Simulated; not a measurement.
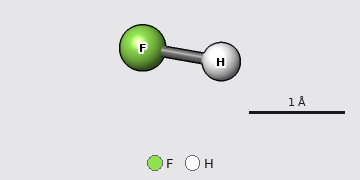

*The structure as given in the input (ball-and-stick view, seen at a tilt).*

Bond lengths as drawn: F–H 0.92 Å.

## Single-point calculation of HF

HF, computed with RKS wB97X-V/def2-TZVPP.

The geometry comes from this level: PBE0-D4/def2-TZVP.

**Input file**
```yaml
crystal:
  periodic: [false, false, false]
  atoms:
    - {symbol: F, position_ang: [2.516643, -0.123655, -1.052239]}
    - {symbol: H, position_ang: [2.015730, -0.320936, -0.306017]}
basis:
  gaussian: {orbitals: def2-TZVPP}
hamiltonian: {xc: {name: wB97X-V}}
```

Launched with:
```bash
dft run in.yaml --threads 4 --pin off --events-out ev --progress --plain --max-ram 9574MiB
```

**Log**
```
Functional definition: wB97X-V
  name "wB97X-V"
  cite "Mardirossian & Head-Gordon, Phys. Chem. Chem. Phys. 16, 9904 (2014) doi:10.1039/C3CP54374A"
  cite "Becke, J. Chem. Phys. 107, 8554 (1997) doi:10.1063/1.475007"
  cite "Vydrov & Van Voorhis, J. Chem. Phys. 133, 244103 (2010) doi:10.1063/1.3521275"
  parameter omega = 0.3/bohr
  parameter cx = 0.167
  parameter cx1 = 0.603
  parameter cx2 = 1.194
  parameter css0 = 0.556
  parameter css1 = -0.257
  parameter cos0 = 1.219
  parameter cos1 = -1.850
  parameter b = 6.0
  parameter c = 0.01
  exchange = spin_sum(e_x_unif_sr(omega)*poly(b97_u_x, 1 - cx, cx1, cx2)) + cx*exact_x_sr(omega) + exact_x_lr(omega)
  correlation = spin_sum(e_c_pw_same_spin*poly(b97_u_same, css0, css1))
      + integral(e_c_pw_opposite_spin*poly(b97_u_opposite, cos0, cos1)) + vv10(b, c)
215 factors; their error is unknown
48 factors; integrals over basis functions are off by at most 2.2e-5 eV
mean field evaluation 1: about -2732.2394 eV, gradient 3.0e1 eV
mean field evaluation 2: about -2732.2758 eV, gradient 3.2e1 eV
mean field evaluation 4: about -2733.4861 eV, gradient 2.2e-1 eV
mean field evaluation 8: about -2733.4956 eV, gradient 8.4e-4 eV
mean field -2733.49560853 eV, -100.4541107837 hartree, gradient 1.0e-5 eV, S^2 0.000000; 0 other end points of the search recorded, 0 dependent functions left out
reference -2733.49560794 eV, -100.4541107619 hartree; 5, 5 occupied and 40, 40 virtual orbitals, 215 factors
Total energy: -2733.49560794 eV, -100.4541107619 hartree
```

**Summary**

- outcome: converged
- total energy: −2733.4956 eV
- SCF solution under orbital rotations: stable
- hardware: 4 threads of AMD EPYC, 180 GiB of memory available, shared host
- wall time: 0.66 s (CPU time 1.4 s)
- peak memory: 0.45 GiB
